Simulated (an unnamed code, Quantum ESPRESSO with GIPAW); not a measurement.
# Shieldings and field gradients in LiF

Wanted: NMR shieldings and quadrupolar couplings for each site of LiF.

Method: DFT, PBE, plane-wave PAW (pslibrary 1.0.0 recipes), scalar-relativistic, GIPAW; a patched development version of the program, in Quantum ESPRESSO with GIPAW 8.0dev (patched build).

**1. Starting point**

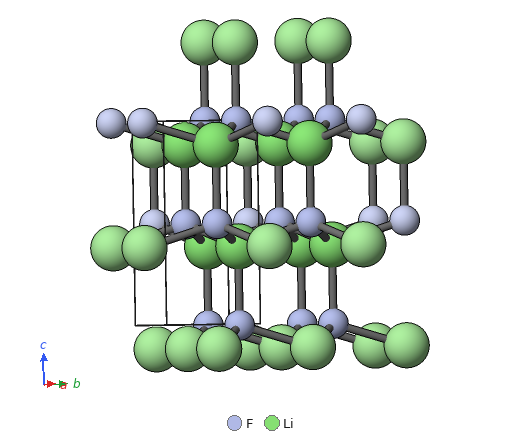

The starting structure, seen slightly off an axis (fluorine light blue, lithium green). 2×2×1 cells are drawn. Some periodic images of atoms are drawn too.

The cell is a computed entry of the Materials Project; it need not be the form that is stable at ambient conditions.

This structure had its atoms and cell relaxed beforehand (DFT, PBE, plane-wave PAW (pslibrary 1.0.0 recipes), Quantum ESPRESSO with GIPAW), starting from the database entry, since shieldings follow bond lengths closely.

**2. Ground state**

First the ground state. The response equations take the occupied wavefunctions as exact, so conv_thr is set much tighter than for an energy. No empty states are asked for: the response is solved without them. The mesh has a spacing of 0.34 Å⁻¹ at most. The PAW files were made with ld1.x from the pslibrary 1.0.0 recipes, with GIPAW reconstruction switched on.

Input file scf.in:

```
&control
  calculation = 'scf'
  prefix = 'x'
  outdir = './tmp/'
  pseudo_dir = './'
/
&system
  ibrav = 0
  nat = 4
  ntyp = 2
  ecutwfc = 55
  ecutrho = 330
  nbnd = 10
/
&electrons
  conv_thr = 1.0d-10
  mixing_beta = 0.7
  electron_maxstep = 100
/
ATOMIC_SPECIES
  F 18.998 F.pbe-n-kjpaw_psl.1.0.0-gipaw.UPF
  Li 6.940 Li.pbe-sl-kjpaw_psl.1.0.0-gipaw.UPF
CELL_PARAMETERS angstrom
  3.11880621 -0.00000000 0.00000000
  -1.55940310 2.70096540 0.00000000
  0.00000000 0.00000000 4.88708328
ATOMIC_POSITIONS crystal
  F 0.66666667 0.33333333 0.49385424
  F 0.33333333 0.66666667 0.99385424
  Li 0.66666667 0.33333333 0.88114376
  Li 0.33333333 0.66666667 0.38114376
K_POINTS automatic
  7 7 4 0 0 0
```

The run is started by

```bash
> mpirun -np 2 pw.x -nk 2 -in scf.in > scf.out
```

What it wrote:

```text
using ibrav=0 with symmetry is DISCOURAGED, use correct ibrav instead

     bravais-lattice index     =            0
     lattice parameter (alat)  =       5.8937  a.u.
     unit-cell volume          =     277.8138 (a.u.)^3
     number of atoms/cell      =            4
     number of atomic types    =            2
     number of electrons       =        20.00
     number of Kohn-Sham states=           10
     kinetic-energy cutoff     =      55.0000  Ry
     charge density cutoff     =     330.0000  Ry
     scf convergence threshold =      1.0E-10
     mixing beta               =       0.7000
     number of iterations used =            8  plain     mixing
     Exchange-correlation= SLA-PW-PBX-PBC
                           (   1   4   3   4   0   0   0)
[...]
F                 7.00    18.99800     F ( 1.00)
     Li                3.00     6.94000     Li( 1.00)

     12 Sym. Ops. (no inversion) found ( 6 have fractional translation)
[...]
number of k points=    24
[...]
Dense  grid:    28061 G-vectors     FFT dimensions: (  36,  36,  54)

     Smooth grid:    15259 G-vectors     FFT dimensions: (  27,  27,  48)

     Check: negative core charge=   -0.000003

     Initial potential from superposition of free atoms

     starting charge      19.9908, renormalised to      20.0000
     Starting wfcs are   18 randomized atomic wfcs

     Self-consistent Calculation

     iteration #  1     ecut=    55.00 Ry     beta= 0.70
     Davidson diagonalization with overlap
     ethr =  1.00E-02,  avg # of iterations =  1.0

     total energy              =    -149.18292823 Ry
     estimated scf accuracy    <       0.39827977 Ry

     iteration #  2     ecut=    55.00 Ry     beta= 0.70
     Davidson diagonalization with overlap
     ethr =  1.99E-03,  avg # of iterations =  3.4

     total energy              =    -149.29948602 Ry
     estimated scf accuracy    <       0.35965117 Ry

     iteration #  3     ecut=    55.00 Ry     beta= 0.70
     Davidson diagonalization with overlap
     ethr =  1.80E-03,  avg # of iterations =  2.0

     total energy              =    -149.37036270 Ry
     estimated scf accuracy    <       0.00218806 Ry

[...]
total energy              =    -149.37275887 Ry
[...]
iteration # 11     ecut=    55.00 Ry     beta= 0.70
     Davidson diagonalization with overlap
     ethr =  7.16E-12,  avg # of iterations =  2.0

     total energy              =    -149.37275887 Ry
     estimated scf accuracy    <          1.2E-10 Ry

     iteration # 12     ecut=    55.00 Ry     beta= 0.70
     Davidson diagonalization with overlap
     ethr =  6.11E-13,  avg # of iterations =  4.8

     End of self-consistent calculation
     [one-electron energies left out]

!    total energy              =    -149.37275887 Ry
     total all-electron energy =      -430.198218 Ry
     estimated scf accuracy    <          2.5E-12 Ry

     The total energy is the sum of the following terms:
     one-electron contribution =     -69.90490298 Ry
     hartree contribution      =      42.23163295 Ry
     xc contribution           =     -26.74054252 Ry
     ewald contribution        =     -72.78566139 Ry
     one-center paw contrib.   =     -22.17328494 Ry

     convergence has been achieved in  12 iterations
[...]
JOB DONE.
```

Hardware: 2 MPI ranks of Arm Neoverse V2, shared host.

It converged in 12 cycles to an estimated accuracy of 2e-12 Ry, on 24 irreducible k-points.

**3. Shieldings**

A uniform field breaks periodicity, so gipaw.x applies it as a wave of small q and takes the limit. It solves for the first-order states, builds the induced current and gets the field at each nucleus by Biot–Savart; the PAW spheres add what the smooth waves miss near the nuclei. pawproj makes the reconstruction use the PAW data sets' own projectors.

Input file nmr.in:

```
&inputgipaw
  job = 'nmr'
  prefix = 'x'
  tmp_dir = './tmp/'
  restart_mode = 'from_scratch'
  verbosity = 'low'
  q_gipaw = 0.01
  spline_ps = .true.
  conv_threshold = 1.0d-14
  use_nmr_macroscopic_shape = .true.
  pawproj(1) = .true.
  pawproj(2) = .true.
/
```

The run is started by

```bash
> mpirun -np 2 gipaw.x -nk 2 -in nmr.in > nmr.out
```

What it wrote:

```text
[banner, memory and clock lines left out]
[a note of our patched build left out]

     Parallelizing q-star over 1 images

     IMPORTANT: XC functional enforced from input :
     Exchange-correlation= PBE
                           (   1   4   3   4   0   0   0)
     Any further DFT definition will be discarded
     Please, verify this is what you really want

     Check: negative core charge=   -0.000003
[...]
WARNING: some symmetry operations do not permute x, y and z, so the susceptibility and the shape term are
     wrong: all shieldings move alike (in wurtzite BN nosym gave 13 and 6 ppm more at 3 and 6 points an axis).
     Run pw.x with nosym, and raise the mesh until the susceptibility stays

     alpha_pv=     80.9988 eV

     spline_ps is .false., expect some extrapolation errors

     q-space interpolation up to    66.00 Rydberg

     GIPAW job: nmr
     NMR macroscopic correction: yes
             0.6667          0.0000          0.0000
             0.0000          0.6667          0.0000
             0.0000          0.0000          0.6667
[...]
Computing the magnetic susceptibility     isolve=0    ethr=  0.1000E-13
     Starting from scratch
     k-point #    1 of    12      pool #  1
[...]
cdiaghg: 2 of 38 basis vectors are nearly dependent and left out; further cases are not reported
[...]
End of magnetic susceptibility calculation

     f-sum rule (1st term):
           -15.0453          0.0000          0.0000
             0.0000        -15.0453          0.0000
             0.0000         -0.0000        -15.0398

     f-sum rule (2nd term):
            -0.6955          0.0000          0.0000
             0.0000         -0.6955          0.0000
             0.0000          0.0000         -0.7009

     f-sum rule (should be   -15.7346):
           -15.7408          0.0000          0.0000
             0.0000        -15.7408          0.0000
             0.0000         -0.0000        -15.7407

[... susceptibilities left out ...]
     Contributions to the NMR chemical shifts: -------------------------------

     Macroscopic shape contribution in ppm:                    5.31
             5.7884         -0.0000         -0.0000
            -0.0000          5.7884         -0.0000
            -0.0000         -0.0000          4.3459

     Core contribution in ppm:

     Atom  1  F   pos: (  0.500000  0.288675  0.773856)  core sigma:         306.42
     Atom  2  F   pos: ( -0.000000  0.577350  1.557342)  core sigma:         306.42
     Atom  3  Li  pos: (  0.500000  0.288675  1.380728)  core sigma:           0.00
     Atom  4  Li  pos: ( -0.000000  0.577350  0.597242)  core sigma:           0.00

     Bare contribution in ppm:

     Atom  1  F   pos: (  0.500000  0.288675  0.773856)  bare sigma:         106.04
[...]
Atom  2  F   pos: ( -0.000000  0.577350  1.557342)  bare sigma:         106.04
[...]
Atom  3  Li  pos: (  0.500000  0.288675  1.380728)  bare sigma:          13.83
[...]
Atom  4  Li  pos: ( -0.000000  0.577350  0.597242)  bare sigma:          13.83
[...]
Diamagnetic contribution in ppm:

     Atom  1  F   pos: (  0.500000  0.288675  0.773856)  dia sigma:          43.27
[...]
Atom  2  F   pos: ( -0.000000  0.577350  1.557342)  dia sigma:          43.27
[...]
Atom  3  Li  pos: (  0.500000  0.288675  1.380728)  dia sigma:          70.26
[...]
Atom  4  Li  pos: ( -0.000000  0.577350  0.597242)  dia sigma:          70.26
[...]
Paramagnetic contribution in ppm:

     Atom  1  F   pos: (  0.500000  0.288675  0.773856)  para sigma:         214.79
[...]
Atom  2  F   pos: ( -0.000000  0.577350  1.557342)  para sigma:         214.79
[...]
Atom  3  Li  pos: (  0.500000  0.288675  1.380728)  para sigma:          -1.71
[...]
Atom  4  Li  pos: ( -0.000000  0.577350  0.597242)  para sigma:          -1.71
[...]
Paramagnetic US occ-occ contribution in ppm:

     Atom  1  F   pos: (  0.500000  0.288675  0.773856)  para_oo sigma:          -0.48
[...]
Atom  2  F   pos: ( -0.000000  0.577350  1.557342)  para_oo sigma:          -0.48
[...]
Atom  3  Li  pos: (  0.500000  0.288675  1.380728)  para_oo sigma:          -0.01
[...]
Atom  4  Li  pos: ( -0.000000  0.577350  0.597242)  para_oo sigma:          -0.01
[...]
Paramagnetic US L_R Q_R contribution in ppm:

     Atom  1  F   pos: (  0.500000  0.288675  0.773856)  para_lq sigma:        -298.98
[...]
Atom  2  F   pos: ( -0.000000  0.577350  1.557342)  para_lq sigma:        -298.98
[...]
Atom  3  Li  pos: (  0.500000  0.288675  1.380728)  para_lq sigma:          -0.30
[...]
Atom  4  Li  pos: ( -0.000000  0.577350  0.597242)  para_lq sigma:          -0.30
[...]
Total NMR chemical shifts in ppm: ---------------------------------------
     (adopting the Simpson convention for anisotropy and asymmetry)-----------

     Atom  1  F   pos: (  0.500000  0.288675  0.773856)  Total sigma:         376.36
           376.7505          0.0000          0.0000
             0.0000        376.7505         -0.0000
             0.0000         -0.0000        375.5885

     F       1    anisotropy:     -1.16    eta:    0.0000
[...]
Atom  2  F   pos: ( -0.000000  0.577350  1.557342)  Total sigma:         376.36
[... its tensor is left out ...]
     Atom  3  Li  pos: (  0.500000  0.288675  1.380728)  Total sigma:          87.39
            88.1182          0.0000          0.0000
             0.0000         88.1182         -0.0000
             0.0000         -0.0000         85.9301

     Li      3    anisotropy:     -2.19    eta:    0.0000
[...]
Atom  4  Li  pos: ( -0.000000  0.577350  0.597242)  Total sigma:          87.39
[... its tensor is left out ...]
```

The f-sum rule is met to 0.0062 of 15.7 (0.04 %). Converged shieldings require that this miss be small, but a small miss does not prove them. gipaw.x warns that with these symmetry operations the susceptibility and the shape term are unreliable; the other terms are not touched.

From the symmetric part of each tensor, with principal values σ11 ≤ σ22 ≤ σ33: σ_iso is their mean, the span is σ33 − σ11 and the skew 3(σ_iso − σ22)/span. (gipaw.x prints an anisotropy in another convention.)

| site | atom no. | atoms in cell | σ_iso (ppm) | span (ppm) | skew |
| --- | --- | --- | --- | --- | --- |
| F | 1 | 2 | 371.1 | 0.3 | - |
| Li | 3 | 2 | 82.08 | 0.75 | -1.00 |

The printed totals hold a macroscopic shape term of 5.3 ppm, which is taken off the shieldings here and below (some reference lines add a sphere's term back, as they say). It is the term of a spherical sample, from the valence susceptibility, a rough estimate, since the susceptibility converges slowly and lacks part of the PAW terms, above all in hexagonal and trigonal cells. Differences within the crystal don't depend on it, but shieldings of different compounds can't be compared to better than a few ppm without it.

An axis of order three or more runs through F and Li, so two principal values coincide and the skew is ±1.

How the isotropic values are made up (ppm). The core part is that of the free atom's core; bare is the current of the smooth valence states; the last two are what the PAW spheres add to the diamagnetic and the paramagnetic current:

| site | core | bare | reconstruction, dia | reconstruction, para |
| --- | --- | --- | --- | --- |
| F | 306.4 | 106.0 | 43.3 | -84.7 |
| Li | 0.0 | 13.8 | 70.3 | -2.0 |

**4. Electric field gradients**

7Li has a quadrupole moment, which couples to the field gradient and broadens the lines. The gradient is a property of the ground-state density and needs no response; it is taken from a second code that counts the whole PAW charge. C_Q = eQV_zz/h, with Q = -0.0401 barn for 7Li.

This step: DFT, PBE, plane-wave PAW, default files (PAW set soft_2), scalar-relativistic, field gradients (unnamed code), on the same atoms.

Input file input.yaml:

```yaml
crystal:
  lattice:
    - [3.118806207, 0.0, 0.0]
    - [-1.559403103, 2.700965401, 0.0]
    - [0.0, 0.0, 4.887083281]
  atoms:
    - { symbol: F, position: [0.66666667, 0.33333333, 0.4938542372] }
    - { symbol: F, position: [0.33333333, 0.66666667, 0.9938542372] }
    - { symbol: Li, position: [0.66666667, 0.33333333, 0.8811437628] }
    - { symbol: Li, position: [0.33333333, 0.66666667, 0.3811437628] }
kpoints:
  mp_grid: { grid: [7, 7, 4] }
scf:
  occupations: { method: fixed }
hamiltonian:
  xc: pbe
output:
  forces: false
  stress: false
  efg: { quadrupole_moments_barn: { Li: -0.0401 } }
```

The run is started by

```bash
> dft run input.yaml --threads 2 --pin off --max-ram 4096MiB --backend cpu --events-out ev --progress --plain --runs-dir out
```

What it wrote:

```text
[... set-up, SCF cycles and energies left out ...]
--- PAW observables at the nuclei: V_zz in 10²¹ V/m², potentials from the cell's mean, atoms counted from 1 ---
  atom   1  F  V_zz =    -0.117470   η = 0.0000   by run symmetry: allowed
  atom   2  F  V_zz =    -0.117470   η = 0.0000   by run symmetry: allowed
  atom   3  Li V_zz =    +0.021531   η = 0.0000   by run symmetry: allowed   C_q = -0.0209 MHz
  atom   4  Li V_zz =    +0.021531   η = 0.0000   by run symmetry: allowed   C_q = -0.0209 MHz
[the lines on potentials at the nuclei are left out]
```

Run time: 0.69 s. Hardware: 2 threads; peak memory 0.27 GiB.

The same from gipaw.x, job efg, which warns that it leaves out the neighbours' augmentation charge. V_zz in 10²¹ V/m²:

```
site  unnamed  gipaw.x  η_Q, first  η_Q, second
   F  -0.117   -0.123        0.00         0.00
  Li   0.022    0.010        0.00         0.00
```

Gradients over 0.05 agree within 5 %.

Among nuclei of half-integer spin the second-order effect is largest for 7Li on Li (spin 3/2, C_Q -0.02 MHz): at 9.4 T it moves the centre of gravity of the MAS line by -4.5e-4 ppm from δ_iso, and by a quarter of that at twice the field, by δ_Q = −(3/40)(C_Q/ν0)²(1 + η²/3)[I(I+1) − 3/4]/[I²(2I−1)²] × 10⁶ ppm with ν0 = 155.6 MHz.

**5. Sites, surroundings and shifts**

Spectra are read against a reference compound, and shifts rise as shieldings fall. A slope other than one corrects for the functional's tendency to overstate or understate differences of shielding. For ¹H and ⁷Li, with little paramagnetic shielding, slope and scatter come mostly from geometry, vibration and the shape term.

Shifts follow from reference lines fitted to measured solids with this functional and these files. 19F: δ = (115.9 − σ) / 1.171, zero at CFCl3, fitted to 6 measured values, from BaF2, CdF2, KF, MgF2, NaF and ZnF2, with a scatter of 6.7 ppm r.m.s. (this compound left out) (CaF2 fall off this line, as semilocal functionals put their cations' empty d or f shells too low, and are left out), on σ without the shape term; 7Li: δ = (88.17 − σ), zero at aqueous Li+, fitted to 4 measured values, from Li2O, Li2S, LiBr and LiCl, with a scatter of 1.2 ppm r.m.s. (this compound left out), with σ taken with the shape term of a sphere (5.3 ppm here). Kinds of site that fitted badly were split off after the misses were seen, so the scatter is that of the points kept.

Covalently bonded atoms count as neighbours within 1.18 times the sum of their radii. Otherwise a cation's neighbours lie within 1.2 times its shortest bond (1.3 for large cations, each anion's radius taken off where they differ), and an anion's are the cations that count it.

```
site  atom no.  atoms in cell  surroundings     bonds (Å)  δ_iso (ppm)  C_Q (MHz)   η_Q
   F         1              2  bound to Li4  1.88 to 1.89       -217.9          -     -
  Li         3              2          LiF4  1.88 to 1.89         0.78     -0.021  0.00
```

Simulated spectrum, 19F MAS at 30 kHz, 9.4 T (376.7 MHz), lines broadened by 2 ppm; rigid lattice, with dipolar and J couplings left out: a single narrow line at -217.9 ppm.

Simulated spectrum, 7Li fast MAS, 9.4 T (155.6 MHz), central transition to second order, lines broadened by 0.5 ppm; rigid lattice, with dipolar and J couplings and satellite transitions left out: a single narrow line at 0.79 ppm.

**6. Other settings and structures**

Each row names what was changed: the structure as given shows what the relaxation did; another cutoff tests the basis; another file of one element tests how much hangs on the way the file is built; another mesh tests the sampling of the zone.

Changes of σ_iso (ppm) against the run above (PBE, cutoffs 55 and 330 Ry, mesh 7×7×4). A run is marked as doubtful where the f-sum miss passes 0.015 electrons, or that much for each three atoms in larger cells (with Tl, Pb, Hg, Bi or Sn a third of that, or a mesh spacing over 0.26 Å⁻¹), or where the susceptibility is unphysically large.

```csv
run,f-sum miss,F,Li
structure as given,0.0062,-4.0,-0.59
cutoffs 35 and 330 Ry (marked),0.083,+0.8,+0.12
"file Li.pbe-s-kjpaw, cutoffs 115 and 690 Ry",3.0e-4,-0.7,-0.05
mesh 4×4×2 (coarse on purpose),0.0085,-1.1,-0.02
```

The largest move is -4.0 ppm, on F, from structure as given.

**7. Summary of results**

```json
{"19F shift": "-217.9 ppm", "7Li shift": "0.78 ppm", "7Li size of C_Q": "0.021 MHz"}
```

In words: 19F has one site (bound to Li4), with isotropic shift -217.9 ppm. 7Li has one site (LiF4), with isotropic shift 0.78 ppm and C_Q -0.02 MHz. A finer mesh and a higher cutoff were not carried through on these files. The run with mesh 4×4×2 is off by 1.1 ppm on F. This build of gipaw.x prints that it is not audited and that its numbers are no references by themselves. It also reports spline_ps as false although the input sets it; why was not traced. The sphere term behind these shifts is unreliable in hexagonal and trigonal cells, by up to a few ppm. 1 further run of this session failed or came with warnings and is not shown (1 stopped by an error).

[Banner, clock, file and message-heading lines were taken out of the pw.x and gipaw.x logs.]

[Logs are printed without paths, hosts, clocks, repeated set-up lines and the standing remarks that a program may print on its own settings, such as how far it seeks lower states.]

[Hosts, paths, dates, database ids (printed as entryN), source tags and the programs' standing remarks are cut or masked in the printed files.]

[Where no reference line passes its bar on scatter, no shift is given, so a measured shift of this compound may stand uncompared.]
